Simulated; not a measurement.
**CHAlN (doublet): trial inputs and their diagnosis at a displaced geometry (v2)**

2 inputs are run for CHAlN (doublet) as typed; the log has to tell whether the result can be used and what must change.

Computed with an electronic-structure code, Gaussian basis. Level: the settings change from run to run.

19 further runs of the same task are left out: 9 that didn't finish, 10 set aside as unsound or not needed.

## 1. The geometry

The geometry is a PBE0/def2-TZVP stationary point (not a proven minimum) with its atoms shifted at random (size 0.100 Å).

4 atoms, charge 0, spin multiplicity 2.

Atoms are counted from 1 here; the program's logs count them from 0.

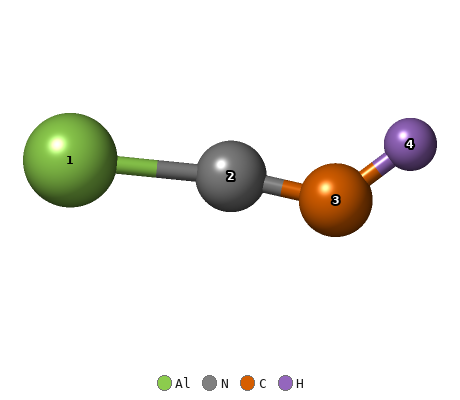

The geometry (aluminium green, nitrogen grey, carbon orange, hydrogen purple); atoms are numbered from 1 in the order of the file.

Coordinates:

```xyz
4

Al    0.0646   -0.0902    2.1664
N    -0.1002   -0.0909    0.3448
C    -0.0237   -0.2596   -0.8630
H     0.0594    0.4407   -1.6482
```

## 2. Attempt 1

in.yaml reads:

```yaml
crystal:
  periodic: [false, false, false]
  atoms:
    - {symbol: Al, position_ang: [0.064562, -0.090209, 2.166370]}
    - {symbol: N, position_ang: [-0.100247, -0.090939, 0.344752]}
    - {symbol: C, position_ang: [-0.023708, -0.259591, -0.862953]}
    - {symbol: H, position_ang: [0.059393, 0.440739, -1.648169]}
basis:
  gaussian: {orbitals: STO-3G}
magnetization: {spin_polarized: false, initial_magnetization: 1}
hamiltonian: {pseudopotentials: {relativity: scalar}}
correlation: {method: sc_nevpt2, electrons: valence, active_space: {window: {electrons: 3, orbitals: 2}, states: [{multiplicity: 2, weights: [1, 0.5, 0.5]}], root: 0}}
scf: {lower_state_search: off}
output: {forces: true}
```

Started as:

```
$ dft run in.yaml --threads 1 --pin off --events-out ev --progress --plain --max-ram 2393MiB
```

The log of the run:

```text
Functional definition: HF
  name "HF"
  cite "Fock, Z. Phys. 61, 126 (1930) doi:10.1007/BF01340294"
  parent pbe
  exchange = exact_x
  correlation = 0
these checks for a lower state are left out or cut short: stability, starts, cluster_reference, orbital_swaps, neighbouring_geometries, increment
345 factors; integrals over basis functions are off by at most 2.8e-8 eV
mean field evaluation 1: about -9005.7200 eV, gradient 1.7e1 eV
mean field evaluation 2: about -9005.7751 eV, gradient 1.7e1 eV
mean field evaluation 4: about -9006.9009 eV, gradient 2.4e0 eV
mean field evaluation 8: about -9006.9480 eV, gradient 4.7e-2 eV
mean field -9006.94690414 eV, -330.9991935991 hartree, gradient 1.3e-6 eV, S^2 0.750000; 0 other end points of the search recorded, 0 dependent functions left out
reference -9006.94690414 eV, -330.9991935991 hartree; 14, 13 occupied and 6, 7 virtual orbitals, 345 factors
Error: 3 states are sought, and the space of determinants holds 2 states of this symmetry and spin
```

Wall time 0.31 s (1 thread of AMD EPYC, shared host).

**Diagnosis.** The run stopped with an error. It says: «3 states are sought, and the space of determinants holds 2 states of this symmetry and spin». Cure: ask for fewer states or enlarge the space.

## 3. Attempt 2

in.yaml reads:

```yaml
crystal:
  periodic: [false, false, false]
  atoms:
    - {symbol: Al, position_ang: [0.064562, -0.090209, 2.166370]}
    - {symbol: N, position_ang: [-0.100247, -0.090939, 0.344752]}
    - {symbol: C, position_ang: [-0.023708, -0.259591, -0.862953]}
    - {symbol: H, position_ang: [0.059393, 0.440739, -1.648169]}
basis:
  gaussian: {orbitals: cc-pVDZ}
magnetization: {spin_polarized: false, initial_magnetization: 1}
hamiltonian: {xc: {name: PBE}}
correlation: {method: ccsd_t, frozen_orbitals: {Al: 9}}
accuracy: high
```

Same command.

The log of the run:

```text
Functional definition: PBE
  name "PBE"
  cite "Perdew, Burke & Ernzerhof, Phys. Rev. Lett. 77, 3865 (1996) doi:10.1103/PhysRevLett.77.3865"
  parent pbe
  parameter kappa = 0.804
  parameter beta = 0.06672455060314922
  exchange = pbe_x(kappa = kappa, mu = beta*pi^2/3)
  correlation = pbe_c(beta = beta)
Error: "frozen_orbitals" has no count for N
```

It took 0.12 s on 1 thread of AMD EPYC, shared host.

**Diagnosis.** The run was refused. The frozen-orbital counts are incomplete or too large. Fix: leave frozen_orbitals out, or give each element a count that its core has.

## 4. How the runs ended

| attempt | level | ended | cause | time |
| --- | --- | --- | --- | --- |
| 1 | NEVPT2(3,2)/STO-3G | stopped by an error | 3 states are sought, and the space of determinants holds 2 states of this symmetry and spin | 0.31 s |
| 2 | CCSD(T)/cc-pVDZ | refused | the frozen-orbital counts are incomplete or too large | 0.12 s |

1 stopped by an error, 1 refused.
